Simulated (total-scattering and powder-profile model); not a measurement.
# AgI: the same G(r) from short and from long data

AgI (space group F4̄3m, No. 216), a = 6.473 Å. G(r) was computed from the structure for X-rays, with the data cut at Q = 8 and 25 Å⁻¹.

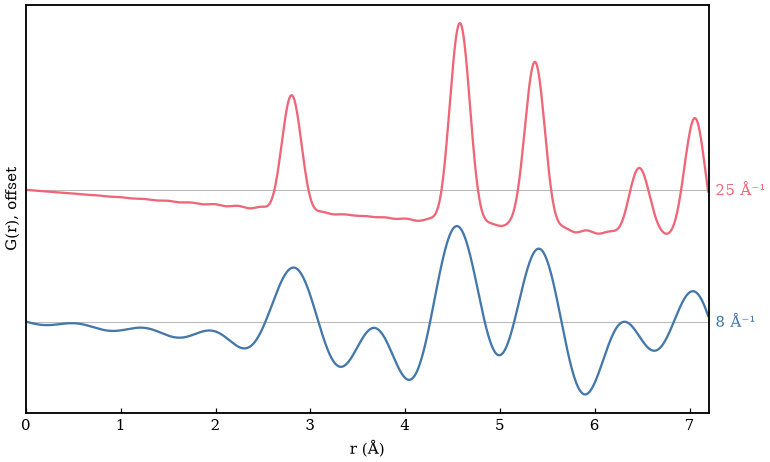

Two distances can be told apart only if they differ by about π/Q_max, which is 0.39 Å at 8 Å⁻¹ and 0.13 Å at 25 Å⁻¹. Thermal motion sets another limit: the pairs at the first distance alone give a peak about 0.23 Å wide, however far the data go. The cut also leaves ripples around every peak, with a period of about 2π/Q_max, 0.79 Å in the lowest curve. They are no distances, though they look like small peaks.
